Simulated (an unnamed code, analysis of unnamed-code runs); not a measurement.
# SrCl2 (Fm-3m): the host for defect calculations, part 2 of 2

Aim: the runs on the perfect crystal SrCl2 (Fm-3m) that a defect calculation needs first.

unnamed code; plane-wave PAW DFT, r2SCAN; relaxation of the host's cell and atoms (the session's first sound run).

So far. Step 2 (Host cell relaxation): Little changed from the start: no atom moved by 0.005 Å and no cell edge by 0.1 %.

## Step 6: Defect free supercell relaxed from displaced atoms

This step: plane-wave PAW DFT, r2SCAN; relaxation of the defect-free supercell from random displacements, a test of the host's stability (unnamed code).

The input, pristine.rattled/input.yaml:

```yaml
crystal:
  lattice:
    - [-6.994454565, 6.994454565, 6.994454565]
    - [6.994454565, -6.994454565, 6.994454565]
    - [6.994454565, 6.994454565, -6.994454565]
  atoms:
    - { symbol: Sr, position: [0.0, 0.0, 0.0] }
    - { symbol: Sr, position: [0.0, 0.25, 0.75] }
    - { symbol: Sr, position: [0.0, 0.5, 0.5] }
    - { symbol: Sr, position: [0.0, 0.75, 0.25] }
    - { symbol: Sr, position: [0.25, 0.0, 0.75] }
    - { symbol: Sr, position: [0.25, 0.25, 0.5] }
    - { symbol: Sr, position: [0.25, 0.5, 0.25] }
    - { symbol: Sr, position: [0.25, 0.75, 0.0] }
    - { symbol: Sr, position: [0.5, 0.0, 0.5] }
    - { symbol: Sr, position: [0.5, 0.25, 0.25] }
    - { symbol: Sr, position: [0.5, 0.5, 0.0] }
    - { symbol: Sr, position: [0.5, 0.75, 0.75] }
    - { symbol: Sr, position: [0.75, 0.0, 0.25] }
    - { symbol: Sr, position: [0.75, 0.25, 0.0] }
    - { symbol: Sr, position: [0.75, 0.5, 0.75] }
    - { symbol: Sr, position: [0.75, 0.75, 0.5] }
    - { symbol: Cl, position: [0.0, 0.0, 0.25] }
    - { symbol: Cl, position: [0.0, 0.25, 0.0] }
    - { symbol: Cl, position: [0.0, 0.5, 0.75] }
    - { symbol: Cl, position: [0.0, 0.75, 0.5] }
    - { symbol: Cl, position: [0.25, 0.0, 0.0] }
    - { symbol: Cl, position: [0.25, 0.25, 0.75] }
    - { symbol: Cl, position: [0.25, 0.5, 0.5] }
    - { symbol: Cl, position: [0.25, 0.75, 0.25] }
    - { symbol: Cl, position: [0.5, 0.0, 0.75] }
    - { symbol: Cl, position: [0.5, 0.25, 0.5] }
    - { symbol: Cl, position: [0.5, 0.5, 0.25] }
    - { symbol: Cl, position: [0.5, 0.75, 0.0] }
    - { symbol: Cl, position: [0.75, 0.0, 0.5] }
    - { symbol: Cl, position: [0.75, 0.25, 0.25] }
    - { symbol: Cl, position: [0.75, 0.5, 0.0] }
    - { symbol: Cl, position: [0.75, 0.75, 0.75] }
    - { symbol: Cl, position: [0.0, 0.0, 0.75] }
    - { symbol: Cl, position: [0.0, 0.25, 0.5] }
    - { symbol: Cl, position: [0.0, 0.5, 0.25] }
    - { symbol: Cl, position: [0.0, 0.75, 0.0] }
    - { symbol: Cl, position: [0.25, 0.0, 0.5] }
    - { symbol: Cl, position: [0.25, 0.25, 0.25] }
    - { symbol: Cl, position: [0.25, 0.5, 0.0] }
    - { symbol: Cl, position: [0.25, 0.75, 0.75] }
    - { symbol: Cl, position: [0.5, 0.0, 0.25] }
    - { symbol: Cl, position: [0.5, 0.25, 0.0] }
    - { symbol: Cl, position: [0.5, 0.5, 0.75] }
    - { symbol: Cl, position: [0.5, 0.75, 0.5] }
    - { symbol: Cl, position: [0.75, 0.0, 0.0] }
    - { symbol: Cl, position: [0.75, 0.25, 0.75] }
    - { symbol: Cl, position: [0.75, 0.5, 0.5] }
    - { symbol: Cl, position: [0.75, 0.75, 0.25] }
basis:
  ecutwfc: 500
  xc_grid: 2
hamiltonian:
  xc: r2scan
kpoints:
  mp_grid: { grid: [1, 1, 1] }
scf:
  occupations: { method: fermi_dirac, width: 0.01 }
  max_iter: 80
output:
  forces: true
relax:
  f_tol: 0.01
  max_steps: 120
  random_displacement: { amplitude: 0.08, seed: 57 }
checkpoint:
  write: "../pristine.rattled.run"
  compress: false
  write_wavefunctions: false
  write_every: 100000
```

Command:

```
$ dft run input.yaml --threads 4 --pin off --max-ram 7536MiB --backend cpu --events-out ev --progress --plain --runs-dir out
```

Numbers of over 12 decimals in the logs are rounded to 6 here.

What it wrote:

```text
[...]
Crystal: 48 atoms, lattice volume = 1368.742 Å³
Basis set: ecut = 500 eV, 34881 PW (Γ), exchange–correlation on 180×180×180 points (8 copies of the dense FFT grid, shifted against one another)
Bands: 240, of which v1, the nominal top of the filled ones, is band 192 counted from 1 (191 counted from 0)
Symmetry: 1 space group operations
k-points: 1
[...]
SCF iter   1: F=—  HF=-91690.051488 eV  |F-HF|=—  |Δ(HF+E_count)|=         —  Δρ=3.94e-3  dr2=1.26e-1  dr2_τ=1.29e-1  ethr=1.77e-3  ⟨swp⟩=13.0  Hψ=1467  notcnv=0  defer=3
[...]
SCF iter   6: F=-91690.783405 eV  HF=-91690.783405 eV  |F-HF|=1.11e-7  |Δ(HF+E_count)|=   2.90e-6  Δρ=3.38e-6  dr2=3.04e-7  dr2_τ=3.74e-8  ethr=6.51e-10  ⟨swp⟩=4.0  Hψ=706  notcnv=0
SCF 1 converged in 6 iterations: F = -91690.783405 eV  dr2 = 3.04e-7
[...]
relax step   1: F+E_penalty+E_count = -91690.78340467 eV  Δ(F+E_penalty+E_count) = +0.000e0 eV  max|allowed force component| = 4.558e-1 eV/Å  Δτ_max = 0.0000 Å  (6 SCF iters, dr2 threshold 2.50e-6 eV, accepted)
[...]
relax step   2: F+E_penalty+E_count = -91691.21213221 eV  Δ(F+E_penalty+E_count) = -4.287e-1 eV  max|allowed force component| = 1.685e-1 eV/Å  Δτ_max = 0.1350 Å  (6 SCF iters, dr2 threshold 1.30e-5 eV, accepted)
relax step   3: F+E_penalty+E_count = -91691.26932593 eV  Δ(F+E_penalty+E_count) = -5.719e-2 eV  max|allowed force component| = 3.975e-3 eV/Å  Δτ_max = 0.0492 Å  (6 SCF iters, dr2 threshold 1.78e-6 eV, accepted)
[...]
SCF iter   2: F=-91691.269326 eV  HF=-91691.269326 eV  |F-HF|=6.01e-8  |Δ(HF+E_count)|=   7.05e-8  Δρ=1.68e-6  dr2=5.37e-8  dr2_τ=1.62e-9  ethr=2.60e-11  ⟨swp⟩=2.0  Hψ=662  notcnv=0
SCF 4 converged in 2 iterations: F = -91691.269326 eV  dr2 = 5.37e-8
relax step   4: F+E_penalty+E_count = -91691.26932595 eV  Δ(F+E_penalty+E_count) = -2.733e-8 eV  max|allowed force component| = 3.934e-3 eV/Å  Δτ_max = 0.0000 Å  (2 SCF iters, accepted)
[...]
SCF iter   2: F=-91691.269326 eV  HF=-91691.269326 eV  |F-HF|=2.96e-8  |Δ(HF+E_count)|=   3.64e-8  Δρ=1.02e-6  dr2=2.25e-8  dr2_τ=4.38e-10  ethr=1.39e-11  ⟨swp⟩=3.0  Hψ=608  notcnv=0
SCF 5 converged in 2 iterations: F = -91691.269326 eV  dr2 = 2.25e-8
SCF converged after 2 iterations
Free energy (F): -91691.269326 eV
[...]
Internal energy: -91691.269326 eV  (E = F + TS)
E sigma→0 (E₀):  -91691.269326 eV
Fermi energy:    5.633588 eV
[...]
--- Forces (eV/Å), atoms counted from 1 ---
  atom   1  Sr     0.00098978     0.00391657     0.00098443
  atom   2  Sr    -0.00016317     0.00082031    -0.00008035
  atom   3  Sr     0.00010634     0.00126922     0.00097400
  atom   4  Sr     0.00056336    -0.00169295    -0.00075168
  atom   5  Sr    -0.00041496    -0.00027715    -0.00211921
  atom   6  Sr     0.00166397     0.00104584    -0.00065634
  atom   7  Sr     0.00070465    -0.00057024    -0.00224292
  atom   8  Sr    -0.00236710     0.00155254    -0.00042537
  atom   9  Sr     0.00130757    -0.00158712     0.00033093
  atom  10  Sr     0.00277195    -0.00127385     0.00240307
  atom  11  Sr     0.00090411     0.00105898    -0.00121317
  atom  12  Sr    -0.00000944     0.00042202     0.00238700
  atom  13  Sr    -0.00221365    -0.00250423    -0.00099134
  atom  14  Sr    -0.00277352    -0.00031093    -0.00199196
  atom  15  Sr    -0.00244565    -0.00033821    -0.00151671
  atom  16  Sr    -0.00077901     0.00031844    -0.00034682
  atom  17  Cl     0.00177718     0.00025886     0.00352118
  atom  18  Cl     0.00055206     0.00034474    -0.00056061
  atom  19  Cl     0.00154647    -0.00011918    -0.00353830
  atom  20  Cl    -0.00141090     0.00117552    -0.00229558
  atom  21  Cl    -0.00055351     0.00131432    -0.00181239
  atom  22  Cl     0.00032237    -0.00024197     0.00103724
  atom  23  Cl    -0.00133787     0.00212092     0.00339746
  atom  24  Cl     0.00039362    -0.00248871     0.00191545
  atom  25  Cl    -0.00215314    -0.00183625    -0.00363512
  atom  26  Cl    -0.00292595    -0.00170876    -0.00075398
  atom  27  Cl     0.00200751     0.00048908     0.00235655
  atom  28  Cl    -0.00214357     0.00165317     0.00048380
  atom  29  Cl     0.00142905    -0.00019060     0.00112637
  atom  30  Cl     0.00120525    -0.00147654     0.00143612
  atom  31  Cl     0.00160249     0.00082222    -0.00129032
  atom  32  Cl    -0.00000864    -0.00144049     0.00060404
  atom  33  Cl    -0.00054036    -0.00008017    -0.00097534
  atom  34  Cl     0.00141886    -0.00062143     0.00038151
  atom  35  Cl    -0.00124232    -0.00030373     0.00134649
  atom  36  Cl     0.00133642    -0.00287405    -0.00179843
  atom  37  Cl     0.00007139    -0.00052927    -0.00156734
  atom  38  Cl     0.00039964     0.00030909     0.00312085
  atom  39  Cl     0.00116361     0.00088145     0.00017042
  atom  40  Cl    -0.00176333     0.00215234    -0.00237667
  atom  41  Cl    -0.00249579    -0.00042355     0.00218668
  atom  42  Cl     0.00006285    -0.00201458    -0.00101626
  atom  43  Cl    -0.00136636     0.00220841     0.00109114
  atom  44  Cl     0.00011397    -0.00178750     0.00255478
  atom  45  Cl    -0.00096752    -0.00052267     0.00066729
  atom  46  Cl     0.00132403     0.00018982    -0.00277544
  atom  47  Cl     0.00051272     0.00101506    -0.00122233
  atom  48  Cl     0.00318562     0.00159374     0.00294232
  max |Σ_I F_I| component: 6.39e-4 eV/Å
--- Relaxed structure (4 steps of the walk, 4 accepted, 0 SCFs on fresh bases) ---
  F+E_penalty+E_count = -91691.26932595 eV   max|allowed force component| = 3.934e-3 eV/Å
  atoms:
    - { symbol: Sr, position: [0.000706, 0.001046, 0.000409] }
    - { symbol: Sr, position: [0.000917, 0.251149, 0.750486] }
    - { symbol: Sr, position: [0.000796, 0.501160, 0.500488] }
    - { symbol: Sr, position: [0.000965, 0.751081, 0.250564] }
    - { symbol: Sr, position: [0.251097, 0.001377, 0.750600] }
    - { symbol: Sr, position: [0.250805, 0.251026, 0.500431] }
    - { symbol: Sr, position: [0.250892, 0.501023, 0.250537] }
    - { symbol: Sr, position: [0.250915, 0.751294, 0.000593] }
    - { symbol: Sr, position: [0.501031, 0.001127, 0.500693] }
    - { symbol: Sr, position: [0.500825, 0.250979, 0.250575] }
    - { symbol: Sr, position: [0.500799, 0.501089, 0.000419] }
    - { symbol: Sr, position: [0.500754, 0.751135, 0.750606] }
    - { symbol: Sr, position: [0.750872, 0.001046, 0.250641] }
    - { symbol: Sr, position: [0.751072, 0.251332, 0.000667] }
    - { symbol: Sr, position: [0.751048, 0.501329, 0.750606] }
    - { symbol: Sr, position: [0.750812, 0.751033, 0.500483] }
    - { symbol: Cl, position: [0.000584, 0.000734, 0.250448] }
    - { symbol: Cl, position: [0.000947, 0.251159, 0.000565] }
    - { symbol: Cl, position: [0.001090, 0.501335, 0.750430] }
    - { symbol: Cl, position: [0.000986, 0.751409, 0.500575] }
    - { symbol: Cl, position: [0.250966, 0.001342, 0.000489] }
    - { symbol: Cl, position: [0.250899, 0.251045, 0.750498] }
    - { symbol: Cl, position: [0.250581, 0.501001, 0.500473] }
    - { symbol: Cl, position: [0.250971, 0.750921, 0.250671] }
    - { symbol: Cl, position: [0.501253, 0.001500, 0.750754] }
    - { symbol: Cl, position: [0.501113, 0.251419, 0.500872] }
    - { symbol: Cl, position: [0.500543, 0.500812, 0.250408] }
    - { symbol: Cl, position: [0.500769, 0.751284, 0.000634] }
    - { symbol: Cl, position: [0.750797, 0.000864, 0.500434] }
    - { symbol: Cl, position: [0.750831, 0.250923, 0.250594] }
    - { symbol: Cl, position: [0.750949, 0.501178, 0.000295] }
    - { symbol: Cl, position: [0.750921, 0.751094, 0.750645] }
    - { symbol: Cl, position: [0.000857, 0.001154, 0.750530] }
    - { symbol: Cl, position: [0.000832, 0.250976, 0.500506] }
    - { symbol: Cl, position: [0.000740, 0.501094, 0.250567] }
    - { symbol: Cl, position: [0.001245, 0.751273, 0.000685] }
    - { symbol: Cl, position: [0.251081, 0.001182, 0.500485] }
    - { symbol: Cl, position: [0.250629, 0.250804, 0.250556] }
    - { symbol: Cl, position: [0.250800, 0.501090, 0.000393] }
    - { symbol: Cl, position: [0.250952, 0.751441, 0.750495] }
    - { symbol: Cl, position: [0.500742, 0.001149, 0.250769] }
    - { symbol: Cl, position: [0.501204, 0.251362, 0.000744] }
    - { symbol: Cl, position: [0.500704, 0.501222, 0.750514] }
    - { symbol: Cl, position: [0.500866, 0.750968, 0.500728] }
    - { symbol: Cl, position: [0.750882, 0.001149, 0.000617] }
    - { symbol: Cl, position: [0.751209, 0.251291, 0.750495] }
    - { symbol: Cl, position: [0.750888, 0.501192, 0.500405] }
    - { symbol: Cl, position: [0.750549, 0.750646, 0.250274] }
```

Run time: 14 s. Hardware: 4 threads of AMD EPYC 9R45, shared host; peak memory 1.9 GiB; 53 s of CPU time.

Relaxation path:

```csv
step,energy less that of the first step (eV),largest force component (eV/Å)
1,0.0000,0.4558
2,-0.4287,0.1685
3,-0.4859,0.0040
4,-0.4859,0.0039
```

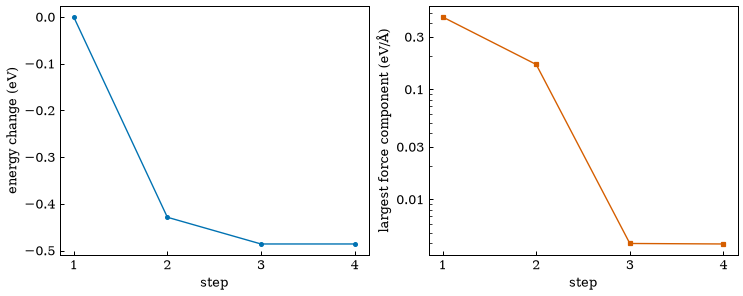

Energy and largest force along the relaxation.

The relaxation ends 10 meV an atom lower than the displaced start, with a largest force component of 0.0039 eV/Å.

## Step 7: Outcome

```json
{"primitive cell vectors, lengths": "4.946, 4.946, 4.946 Å", "supercell relaxed in its symmetry less the displaced and relaxed one": "0.000 eV", "energy an atom at the zone centre alone less that on the dense mesh": "0.004 eV"}
```

In words: Step 6: The energy fell by 0.486 eV from the randomly displaced start; the atoms end within 0.005 Å of the sites as typed, once the mean shift is taken out. The displaced cell ends within 0.01 eV of the symmetric one relaxed in its symmetry, so no lower structure shows in this supercell. All at zero temperature.

[Logs are printed without paths, hosts, clocks, repeated set-up lines and the standing remarks that a program may print on its own settings, such as how far it seeks lower states.]

[Hosts, paths, dates, database ids (printed as entryN), source tags and the programs' standing remarks are cut or masked in the printed files.]

[Runs of the host that timed out are not shown.]

[For some hosts the program warned that the k-mesh of the response run may be too coarse for force constants and the static dielectric constant; such warnings are not always shown.]
